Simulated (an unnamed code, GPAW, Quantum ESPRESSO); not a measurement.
# Bands by layer and vacuum level of the (010) face of P (16-atom slab), part 7 of 7

Wanted: the bands by layer, the work function or ionisation potential, and valence spectra of the (010) face of P (16-atom slab).

What experiments report for this system:
- Relaxation, buckling: height difference between P1 and P2 top surface atoms: 0.05 Å (photoelectron diffraction; cleaved commercial single crystal in vacuum; uncertainty equals the value, consistent with zero; only subtle R-factor improvement, several local minima). “Surface Structure Determination of Black Phosphorus Using Photoelectron Diffraction”, 2015, arxiv:1511.02668.

unnamed code, Quantum ESPRESSO 7.5 and GPAW 26.7.0; DFT, PBEsol, plane-wave PAW, default files, scalar-relativistic (the session's first sound run).

So far, work function, upper face (eV): step 3 (relaxing the atoms, PBEsol) 4.46; step 4 (bands by layer, PBEsol) 4.42; step 6 (Quantum ESPRESSO: planar potential) 4.42; step 9 (the same cell in GPAW, PBEsol, GPAW) 4.42.

### 10. GPAW with atomic orbitals

This step: DFT, PBEsol, PAW datasets of GPAW, numerical atomic orbitals (LCAO), scalar-relativistic (GPAW 26.7.0).

An atomic-orbital basis pays off in large cells; this run shows what it costs in accuracy.

Contents of run.py:

```python
import json
import numpy as np
from ase import Atoms
from ase.parallel import paropen
from gpaw import GPAW, PW, FermiDirac, Mixer, MixerDif, setup_paths

setup_paths.insert(0, '.')
atoms = Atoms(['P', 'P', 'P', 'P', 'P', 'P', 'P', 'P', 'P', 'P', 'P', 'P', 'P', 'P', 'P', 'P'],
              cell=[[3.3164, 0.0, 0.0], [0.0, 4.3793, 0.0], [0.0, 0.0, 30.856768]],
              scaled_positions=[[1.0, 0.919074, 0.786055], [0.5, 0.580926, 0.786055], [0.5, 0.41989, 0.716996], [1.0, 0.08011, 0.716996], [0.5, 0.919864, 0.619653], [1.0, 0.580136, 0.619653], [1.0, 0.41932, 0.550414], [0.5, 0.08068, 0.550414], [1.0, 0.91932, 0.449586], [0.5, 0.58068, 0.449586], [0.5, 0.419864, 0.380347], [1.0, 0.080136, 0.380347], [0.5, 0.91989, 0.283004], [1.0, 0.58011, 0.283004], [1.0, 0.419074, 0.213945], [0.5, 0.080926, 0.213945]],
              pbc=(True, True, True))
params = dict(mode='lcao',
              xc='PBEsol',
              kpts={'size': (8, 6, 1), 'gamma': True},
              occupations=FermiDirac(0.02),
              nbands=-17,
              maxiter=200,
              txt='gs.txt',
              basis='dzp',
              h=0.2,
              mixer=Mixer(0.05, 8, 80))
atoms.calc = calc = GPAW(**params)
atoms.get_potential_energy()
ef = calc.get_fermi_level()
nk, ns = len(calc.get_ibz_k_points()), calc.get_number_of_spins()
out = dict(free=atoms.get_potential_energy(force_consistent=True), ef=ef, nel=calc.get_number_of_electrons(), cell=atoms.cell[:], frac=atoms.get_scaled_positions(wrap=False),
           eig=[[calc.get_eigenvalues(k, s) for k in range(nk)] for s in range(ns)], forces=atoms.get_forces(apply_constraint=False))
out['v'] = calc.get_electrostatic_potential().mean(axis=(0, 1))
out['site_potential'] = calc.get_atomic_electrostatic_potentials()
dos = calc.dos(shift_fermi_level=False)
e = ef + np.arange(-30, 12, 0.05)
out['e'], out['dos'] = e - ef, dos.raw_dos(e, width=0.12)
kpts = [[0.5, 0.0, 0.0], [0.45, 0.0, 0.0], [0.4, 0.0, 0.0], [0.35, 0.0, 0.0], ..., [0.5, 0.0625, 0.0]]  # list cut here
bands = calc.fixed_density(kpts=kpts, symmetry='off', txt='bands.txt')
out['band_e'] = [[bands.get_eigenvalues(k, s) for k in range(len(kpts))] for s in range(ns)]
bands.write('bands.gpw', mode='all')
with paropen('out.json', 'w') as f:
    json.dump(out, f, default=lambda a: a.tolist())
```

Command:

```
$ gpaw-setup -f PBEsol P > setup.log
$ OMP_NUM_THREADS=1 mpirun -n 8 gpaw python run.py > run.log
```

Numbers of over 12 decimals in the logs are rounded to 6 here.

What it wrote:

```text
__  _  _
 | _ |_)|_||  |
 |__||  | ||/\| - 26.7.0

units:  Angstrom and eV
cores:  8
OpenMP: True

Versions:

Paths:

Git-hashes:

OMP_NUM_THREADS: 1

Environment variables:
  GPAW_CPUPY:          False
  GPAW_DEBUG:          False
  GPAW_MPI_BACKEND:    cgpaw
  GPAW_MPI_OPTIONS:    None
  GPAW_NO_C_EXTENSION: False
  GPAW_NO_GPU_MPI:     False
  GPAW_TRACE:          False
  GPAW_USE_GPUS:       False

Input parameters:
  mode=LCAO(),
  basis={'default': 'dzp'},
  h=0.2,
  kpts=MonkhorstPack(size=(8, 6, 1), gamma=True),
  maxiter=200,
  mixer=Pulay(name='pulay', nmaxold=8, beta=0.05, weight=80, sigma=0.015, g_ss=None),
  nbands=-17,
  occupations=Occupations(name='fermi-dirac', width=0.02, fixmagmom=False),
  xc=XC(name='PBEsol')
    .-------.
   /|       |
  / |       |
 *  |       |
 |  |       |
 |  |       |
 |  |       |
 |  |       |
 |  P       |
 |  |  P    |
 |  |       |
 |  |       |
 |  | P     |
 |  |       |
 P  |       |
 |  |   P   |
 | P|       |
 |  |       |
 |  |       |
 |P |       |
 |  |P      |
 |  P       |
 |  |  P    |
 |  |       |
[...]
|  | P     |
 P  |       |
 |  |   P   |
[...]
| P|       |
[...]
|P |       |
 |  |P      |
[...]
|  .-------.
 | /       /
 |/       /
 *-------*

Atoms  # Å, Bohr magnetons
|    | symbol |        x |        y |         z |    initial magnetic moments |
|----|--------|----------|----------|-----------|-----------------------------|
|  0 |      P | 3.316400 | 4.024901 | 24.255117 | ( 0.0000,  0.0000,  0.0000) |
|  1 |      P | 1.658200 | 2.544049 | 24.255117 | ( 0.0000,  0.0000,  0.0000) |
|  2 |      P | 1.658200 | 1.838824 | 22.124179 | ( 0.0000,  0.0000,  0.0000) |
|  3 |      P | 3.316400 | 0.350826 | 22.124179 | ( 0.0000,  0.0000,  0.0000) |
|  4 |      P | 1.658200 | 4.028360 | 19.120489 | ( 0.0000,  0.0000,  0.0000) |
|  5 |      P | 3.316400 | 2.540590 | 19.120489 | ( 0.0000,  0.0000,  0.0000) |
|  6 |      P | 3.316400 | 1.836328 | 16.983997 | ( 0.0000,  0.0000,  0.0000) |
|  7 |      P | 1.658200 | 0.353322 | 16.983997 | ( 0.0000,  0.0000,  0.0000) |
|  8 |      P | 3.316400 | 4.025978 | 13.872771 | ( 0.0000,  0.0000,  0.0000) |
|  9 |      P | 1.658200 | 2.542972 | 13.872771 | ( 0.0000,  0.0000,  0.0000) |
[...]
Unit cell  # Å
| periodic |        x |        y |         z |   lengths |    angles |
|----------|----------|----------|-----------|-----------|-----------|
|      yes | 3.316400 | 0.000000 |  0.000000 |  3.316400 | 90.000000 |
|      yes | 0.000000 | 4.379300 |  0.000000 |  4.379300 | 90.000000 |
|      yes | 0.000000 | 0.000000 | 30.856768 | 30.856768 | 90.000000 |

Number of symmetries: 2
Symmetry operations  # r_c * U_cc + t_c -> r_c
|   | kind |            matrix            |
|---|------|------------------------------|
| 0 |  E   |  1, 0, 0,  0, 1, 0,  0, 0, 1 |
| 1 |  σ   | -1, 0, 0,  0, 1, 0,  0, 0, 1 |

BZ-sampling:
  Number of BZ points: 48
  Number of IBZ points: 20

  Monkhorst-Pack size: [8, 6, 1]
  Monkhorst-Pack shift: [0.0625, 0.083333, 0.0]

K-points  # in reciprocal-cell coordinates
|     |                                coordinates |     weight |
|-----|--------------------------------------------|------------|
|   0 | (  0.00000000,   0.00000000,   0.00000000) | 0.02083333 |
|   1 | (  0.00000000,   0.16666667,   0.00000000) | 0.04166667 |
|   2 | (  0.00000000,   0.33333333,   0.00000000) | 0.04166667 |
|   3 | (  0.00000000,   0.50000000,   0.00000000) | 0.02083333 |
|   4 | (  0.12500000,   0.00000000,   0.00000000) | 0.04166667 |
|   5 | (  0.12500000,   0.16666667,   0.00000000) | 0.08333333 |
|   6 | (  0.12500000,   0.33333333,   0.00000000) | 0.08333333 |
|   7 | (  0.12500000,   0.50000000,   0.00000000) | 0.04166667 |
|   8 | (  0.25000000,   0.00000000,   0.00000000) | 0.04166667 |
|   9 | (  0.25000000,   0.16666667,   0.00000000) | 0.08333333 |
| ... |                                            |            |
[...]
basis functions: 208
Spin-components: 1 (collinear spins)
Bands:           57
Projectors:      80
Spin-degeneracy: 2
Datatype:        <class 'complex'>

  Storage: CPU
  Wave functions: 3_793_920 bytes (474_240 per core)

Parallelization:
  kpt:    4
  domain: 2
  band:   1

Density:
  Valence electrons: 80.0
  Components: 1
  Grid points: [ 16  20 156]
  Charge: 0.0  # |e|

Potential:
  Grid points: [ 16  20 156]

species:
  P:
    name:    Phosphorus
    Z:       15.0
    valence: 5
    core:    10
    charge:  0.0  # [|e|]
    compensation charges:
      type: gauss
      rc: 0.30  # [Å]
      lmax: 2
    cutoffs:
      filter: 1.69  # [Å]
      core: 1.81  # [Å]
    projectors
    | kind |    occ | energy [eV] | rcut [Å] |
    |------|--------|-------------|----------|
    |   3s |  2.000 |     -13.916 |    0.953 |
    |   3p |  3.000 |      -5.479 |    0.953 |
    |    s |        |      13.296 |    0.953 |
    |    p |        |      21.732 |    0.953 |
    |    d |        |       0.000 |    0.953 |

    LCAO basis set for P:
      Name: dzp
      File: P.dzp.basis.gz
      Number of radial functions: 5
      Number of spherical harmonics: 13
[...]
Monkhorst-Pack size: [8, 6, 1]
  Monkhorst-Pack shift: [0.0625, 0.083333, 0.0]

K-points  # in reciprocal-cell coordinates
|     |                                coordinates |     weight |
|-----|--------------------------------------------|------------|
[...]
|   6 | (  0.12500000,   0.33333333,   0.00000000) | 0.08333333 |
|   7 | (  0.12500000,   0.50000000,   0.00000000) | 0.04166667 |
|   8 | (  0.25000000,   0.00000000,   0.00000000) | 0.04166667 |
|   9 | (  0.25000000,   0.16666667,   0.00000000) | 0.08333333 |
| ... |                                            |            |
|  19 | (  0.50000000,   0.50000000,   0.00000000) | 0.02083333 |

basis functions: 208
Spin-components: 1 (collinear spins)
Bands:           57
Projectors:      80
Spin-degeneracy: 2
Datatype:        <class 'complex'>

  Storage: CPU
  Wave functions: 3_793_920 bytes (474_240 per core)

Parallelization:
  kpt:    4
  domain: 2
  band:   1

Density:
  Valence electrons: 80.0
  Components: 1
  Grid points: [ 16  20 156]
  Charge: 0.0  # |e|

Potential:
  Grid points: [ 16  20 156]

species:
  P:
    name:    Phosphorus
    Z:       15.0
    valence: 5
    core:    10
    charge:  0.0  # [|e|]
    compensation charges:
      type: gauss
      rc: 0.30  # [Å]
      lmax: 2
    cutoffs:
      filter: 1.69  # [Å]
      core: 1.81  # [Å]
    projectors
    | kind |    occ | energy [eV] | rcut [Å] |
    |------|--------|-------------|----------|
    |   3s |  2.000 |     -13.916 |    0.953 |
    |   3p |  3.000 |      -5.479 |    0.953 |
    |    s |        |      13.296 |    0.953 |
    |    p |        |      21.732 |    0.953 |
    |    d |        |       0.000 |    0.953 |

    LCAO basis set for P:
      Name: dzp
      File: P.dzp.basis.gz
      Number of radial functions: 5
      Number of spherical harmonics: 13
        l=0, rc=6.0938 Bohr: 3s-sz confined orbital
        l=1, rc=7.7031 Bohr: 3p-sz confined orbital
        l=0, rc=3.4375 Bohr: 3s-dz split-valence wave
        l=1, rc=4.4688 Bohr: 3p-dz split-valence wave
        l=2, rc=7.7031 Bohr: d-type Gaussian polarization
      Number of RI-basis functions 0

Reference energy: -148590.267886  # eV

eigensolver:
  <gpaw.new.lcao.eigensolver.LCAOEigensolver object at 0x5fec27a71280>
density mixing:
  Pulay-Mixer
  Linear mixing parameters: 0.05
  Old densities: 8
  Fourier metric: weight=80, sigma=0.015

occupation numbers:
  Fermi-Dirac:
    width: 0.0200  # eV

FastPoissonSolver using
    Stencil: 6*3+1=19 point O(h^6) finite-difference Laplacian
    FFT axes: [np.int64(0), np.int64(1), np.int64(2)]
    FST axes: []

xc functional:
  name: PBEsol with 2 nearest neighbor stencil
interpolation: tri-quintic # 5. degree polynomial

convergence criteria:
- Maximum [total energy] change in last 3 cyles: 0.0005 eV / valence electron
- Maximum integral of absolute [dens]ity change: 0.0001 electrons / valence electron
- Maximum integral of absolute [eigenst]ate change: 4e-08 eV^2 / valence electron
maximum number of iterations: 200

SCF iterations
|iter     |      energy | eigst |  dens |
|---------|-------------|-------|-------|
|iter:   1|  -89.245584 |      c|       |
|iter:   2|  -89.162717 |      c| -1.04 |
|iter:   3|  -88.811745 |      c| -1.07 |
|iter:   4|  -88.761855 |      c| -1.47 |
|iter:   5|  -88.749097 |      c| -1.71 |
|iter:   6|  -88.724776c|      c| -2.20 |
|iter:   7|  -88.723147c|      c| -2.47 |
|iter:   8|  -88.722102c|      c| -2.66 |
|iter:   9|  -88.721988c|      c| -3.11 |
|iter:  10|  -88.721949c|      c| -3.26 |
|iter:  11|  -88.721948c|      c| -3.94 |
|iter:  12|  -88.721948c|      c| -4.12c|

Converged in 12 steps
Energy contributions relative to reference atoms: (reference = -148590.267886)

Energy contributions:
  Kinetic:          82.706822
  Coulomb:         -77.117217
  Zero:             -0.449321
  External:          0.000000
  Xc:              -93.861328
  Entropy:          -0.001806
  Spinorbit:         0.000000
  ----------------------------
  Free energy:     -88.722851
  Extrapolated:    -88.721948

dipole moment: (-71.963555, -0.000000, -0.000000)  # |e|*Ang

Fermi level: 3.238
Eigenvalues  # (at kpt = [0.000, 0.000, 0.000])
| band index |      eig [eV] | occ [0-2] |
|------------|---------------|-----------|
|          0 |       -12.859 |     2.000 |
|        ... |               |           |
|         31 |         0.589 |     2.000 |
|         32 |         0.722 |     2.000 |
|         33 |         0.734 |     2.000 |
|         34 |         0.781 |     2.000 |
|         35 |         1.237 |     2.000 |
|         36 |         1.832 |     2.000 |
|         37 |         2.261 |     2.000 |
|         38 |         2.877 |     2.000 |
|         39 |         3.242 |     0.901 |
[...]
|         43 |         3.964 |     0.000 |
|         44 |         3.991 |     0.000 |
|         45 |         4.038 |     0.000 |
|         46 |         4.167 |     0.000 |
|        ... |               |           |
|         56 |         8.504 |     0.000 |

No gap
No difference between direct/indirect transitions

Forces  # eV/Ang
|       x |        y |        z |
|---------|----------|----------|
| 0.00000 |  0.22970 |  0.24582 |  # P    0
| 0.00000 | -0.22970 |  0.24582 |  # P    1
| 0.00000 |  0.26848 | -0.29959 |  # P    2
| 0.00000 | -0.26848 | -0.29959 |  # P    3
| 0.00000 |  0.25343 |  0.30412 |  # P    4
| 0.00000 | -0.25343 |  0.30412 |  # P    5
| 0.00000 |  0.30774 | -0.33037 |  # P    6
| 0.00000 | -0.30774 | -0.33037 |  # P    7
| 0.00000 |  0.30774 |  0.33037 |  # P    8
| 0.00000 | -0.30774 |  0.33037 |  # P    9
| 0.00000 |  0.25343 | -0.30412 |  # P   10
| 0.00000 | -0.25343 | -0.30412 |  # P   11
| 0.00000 |  0.26848 |  0.29959 |  # P   12
| 0.00000 | -0.26848 |  0.29959 |  # P   13
| 0.00000 |  0.22970 | -0.24582 |  # P   14
| 0.00000 | -0.22970 | -0.24582 |  # P   15


Max RSS: 306.270  # MiB
```

This step gave:

| Item | Value |
| --- | --- |
| free energy | -88.7229 eV |
| Fermi energy | 3.238 eV |
| work function, upper face | 4.248 eV |
| work function, lower face | 4.248 eV |
| DOS at the Fermi level | 1.048 states/eV/cell |

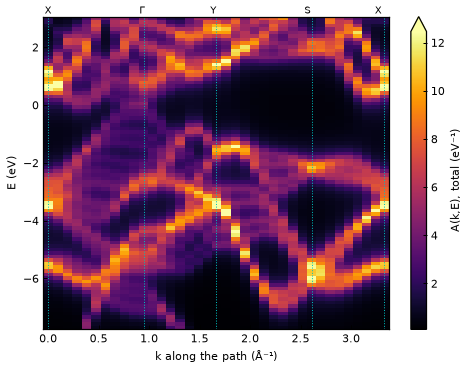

A(k,E), total over k along the path and E. Zero: Fermi level.

Peaks of A(k,E) at the labelled points: for each region the eleven nearest the zero at most, each over 6 % of that point's highest, and the highest may be left out; weight and spread sum the levels within three half widths or 0.3 eV, so near peaks share levels. Peaks of the spectral function, the first 40 of 80 rows:

```tsv
point	weight on	E (eV)	A (1/eV)	weight near the peak	rms spread of levels (eV)
X	total	-5.54	11.38	8	0.078
X	total	-3.48	13.85	12	0.243
X	total	0.62	13.24	14	0.262
X	total	1.14	12.79	14	0.267
X	total	2.94	1.876	1	0
X	top	-5.52	2.962	1.997	0.064
X	top	-3.46	3.393	2.853	0.245
X	top	-2.86	2.197	2.062	0.208
X	top	-2.68	2.225	2.062	0.208
X	top	0.66	3.18	4.014	0.282
X	top	1.18	3.507	3.392	0.251
X	top	2.92	0.393	0.2	0
X	middle	-5.58	4.355	3.149	0.085
X	middle	-3.52	5.235	3.924	0.175
X	middle	-3.12	3.046	4.752	0.279
X	middle	-2.5	2.063	1.654	0.2
X	middle	0.58	5.069	4.365	0.225
X	middle	1.12	4.149	5.64	0.282
X	middle	2.94	0.78	0.429	0
Γ	total	-6.26	3.026	3	0.346
Γ	total	-5.14	7.181	7	0.232
Γ	total	-4.36	6.79	5	0.209
Γ	total	-2.56	7.712	8	0.287
Γ	total	-1.4	2.647	2	0.215
Γ	total	-0.98	2.622	2	0.215
Γ	total	0.04	4.699	5	0.347
Γ	total	0.76	8.16	7	0.186
Γ	total	2.04	5.907	4	0.107
Γ	total	2.84	6.135	4	0.076
Γ	top	-5.14	1.857	1.748	0.211
Γ	top	-4.34	1.726	1.202	0.199
Γ	top	-2.54	2.21	2.009	0.25
Γ	top	-1.38	0.525	0.472	0.199
Γ	top	-0.98	0.759	0.472	0.199
Γ	top	-0.34	0.925	0.782	0.19
Γ	top	0.02	1.116	1.315	0.351
Γ	top	0.78	1.873	1.727	0.203
Γ	top	2.04	1.544	1.003	0.093
Γ	top	2.86	1.576	1	0.066
Γ	middle	-5.14	2.552	2.43	0.243
```

The planar mean, electrostatic potential oscillates, so the rows of the table below give means over windows of 2.57 Å about each position, cut where the curve ends. Its maxima inside the range that stand out by 2 % of the span (Å: eV): 7.7: -1.13, 10.2: 3.09, 12.8: -1.10, 15.4: 3.33, 18.1: -1.10, 20.7: 3.09, 23.1: -1.13. Its minima: 6.6: -21.1, 8.7: -21.1, 11.8: -21.1, 13.8: -21.2, 17.0: -21.2, 19.1: -21.1, 22.2: -21.1, 24.2: -21.1.

From the Fermi level. Table of planar mean, electrostatic potential by z; means over each step:

```tsv
z (Å)	planar mean, electrostatic potential (eV)
1.28	4.25
3.85	4.18
6.42	-6.98
8.99	-6.92
11.56	-7.08
14.13	-6.90
16.70	-6.87
19.27	-7.11
21.84	-6.89
24.41	-7.01
26.98	4.18
29.55	4.25
```

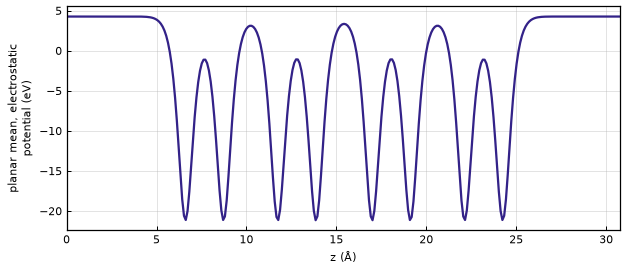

Planar mean, electrostatic potential, plotted against z.

The DOS has structure finer than the step of the table below, so its rows give means over 1 eV, whole bins alone (the curve runs from -17.4 to 0.85 eV). Peaks (eV: height): -13.2: 9.31, -9.9: 9.13, -6.0: 11.7, -4.2: 12.6, -3.8: 10.9, -2.5: 9.77, -1.9: 12.9.

Table of DOS by E, zero at the Fermi level; means over each step:

```tsv
E (eV)	DOS (states/eV/cell)
-16	1.49
-15	3.41
-14	3.92
-13	5.90
-12	1.53
-11	2.55
-10	6.20
-9	3.23
-8	1.44
-7	4.76
-6	8.69
-5	6.74
-4	10.1
-3	7.48
-2	9.31
-1	3.07
0	1.35
```

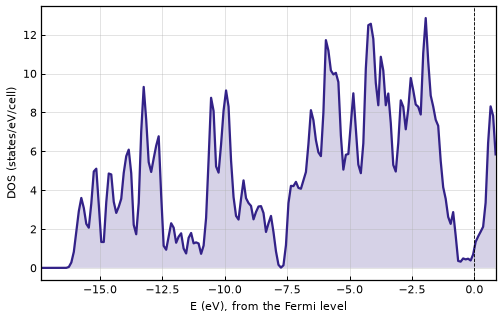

DOS against E.

Levels are drawn here with a half width of 0.2 eV, so heights of A(k,E) don't compare between steps with other widths.

### 11. The programs side by side

Same cell, functional and SCF mesh; potentials, basis and cutoffs are each program's own. Levels count from each run's own zero. The LCAO run uses a double-zeta polarised basis, which isn't converged: its levels can miss those of plane waves by tenths of an eV or more, filled ones included.

```tsv
quantity	unnamed code	QE	GPAW	GPAW LCAO
ionisation potential, upper face (eV)	4.45	4.44	4.45	-
level at X (eV)	0.53	0.53	0.53	0.53
level at X (eV)	0.58	0.58	0.57	0.55
level at X (eV)	0.65	0.65	0.64	0.64
level at X (eV)	0.69	0.69	0.69	0.70
level at Γ (eV)	-0.26	-0.26	-0.26	-0.36
level at Γ (eV)	0.00	0.00	0.00	0.00
level at Γ (eV)	0.14	0.14	0.14	0.04
level at Γ (eV)	0.46	0.46	0.46	0.46
level at Y (eV)	-1.38	-1.38	-1.38	-1.48
level at Y (eV)	-1.35	-1.35	-1.35	-1.48
level at Y (eV)	1.31	1.31	1.31	1.33
level at Y (eV)	1.32	1.32	1.32	1.33
```

### 12. Results

```json
{
 "work function": "4.42 eV"
}
```

**Reading.** The Fermi level of the (010) face of P (16-atom slab) lies 4.42 eV below the vacuum. Only the strongest levels a point were stored, too few to count surface states. At 21.2 eV the valence spectrum has its highest listed peaks within 10.8 eV at 1.9 eV (P 3p), 4.0 eV (P 3p), 4.7 eV (P 3p), 5.6 eV (P 3p) and 6.3 eV (P 3p). At 1486.7 eV the valence spectrum has its highest listed peaks within 17.2 eV at 9.8 eV (P 3s), 10.2 eV (P 3s), 13.0 eV (P 3s), 13.7 eV (P 3s) and 15.0 eV (P 3s). The shell named is the one with most of the intensity, cross sections included, not always the one with most states there. In the main run, from 1486.7 eV towards hard X-rays the P 3s share grows by 17 points, as its cross section falls more slowly with photon energy than those of the shells it gains on. The plane-wave programs agree on the ionisation potential, upper face to 0.01 eV. Over the 12 levels in this table, those of QE differ from the unnamed code's by 0.002 eV on average and 0.004 eV at most, matching each to the nearest level within 0.3 eV. Over the 12 levels in this table, those of GPAW differ from the unnamed code's by 0.000 eV on average and 0.001 eV at most, matching each to the nearest level within 0.3 eV. Over the 12 levels in this table, those of GPAW LCAO differ from the unnamed code's by 0.042 eV on average and 0.129 eV at most, matching each to the nearest level within 0.3 eV. No difference from the measured values is worked out, since they weren't matched one to one with these outputs. The k-mesh shows a small opening between filled and empty bands, but along the path they come within 0.05 eV of each other or close in steeply between the sampled points, which is below what this mesh and smearing resolve, so no gap is quoted; energies count from the top of the filled bands on the mesh, a little under the Fermi level.

[Logs are printed without paths, hosts, clocks, repeated set-up lines and the standing remarks that a program may print on its own settings, such as how far it seeks lower states.]

[Hosts, paths, dates, database ids (printed as entryN), source tags and the programs' standing remarks are cut or masked in the printed files.]

[Maps of the electrostatic potential energy from the unnamed code leave out the sawtooth potential of an applied field or a dipole correction, so their vacuum need not be flat; work functions include it.]
